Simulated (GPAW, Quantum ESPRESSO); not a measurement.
# The Ti L₃ absorption edge of TiS beside the emission into the same level

TiS in the hexagonal space group P6̄m2, a = 3.267 Å and c = 3.217 Å. The nearest neighbours of the Ti atom in question are six S at 2.48 Å. The Ti L₃ edge was computed with LDA in GPAW, from dipole transitions into the empty bands. The core level stays filled, so the final states are those of the ground state. The lines are broadened by a Gaussian of 0.9 eV full width that widens to 3.5 eV at 25 eV.

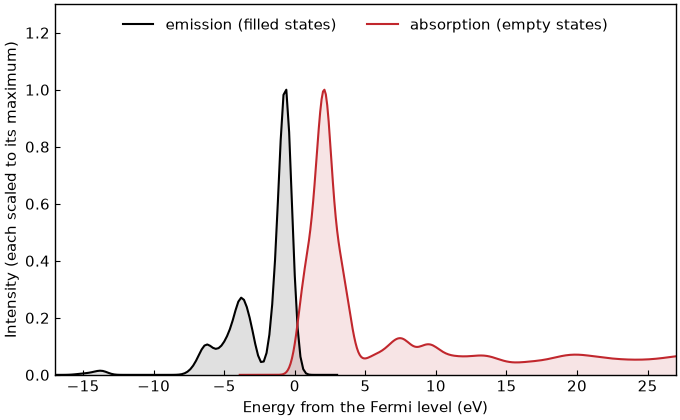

The emission is strongest 0.7 eV below the Fermi level, the absorption 2.1 eV above it. There is no gap on the mesh used, so the filled and empty parts meet. Both parts show the d and s character at the Ti atom: emission that of the filled bands, absorption that of the empty ones. Such bands belong to the neighbours as well. The L₂ edge, which follows at higher energy, isn't included. The coupling between the 2p hole and the 3d electrons, which reshapes the L edges of such metals, is left out. The missing core hole would change the absorption, in the first few eV most of all. Whether TiS takes this structure at room conditions isn't tested here.

What the underlying runs cost (LDA, TiS, 2 atoms), all on 4 MPI ranks of Arm Neoverse V2, shared host:

| program | run | k-mesh | cutoff | spectrum's k-mesh | empty bands | wall time |
| --- | --- | --- | --- | --- | --- | --- |
| Quantum ESPRESSO's pw.x | SCF | 9×9×8 | 40 Ry | – | – | 2.3 s |
| GPAW | core-level spectrum | 12×12×11 | 500 eV | 11×11×10 | 26 | – |

[This study's Quantum ESPRESSO runs used version 7.5.]
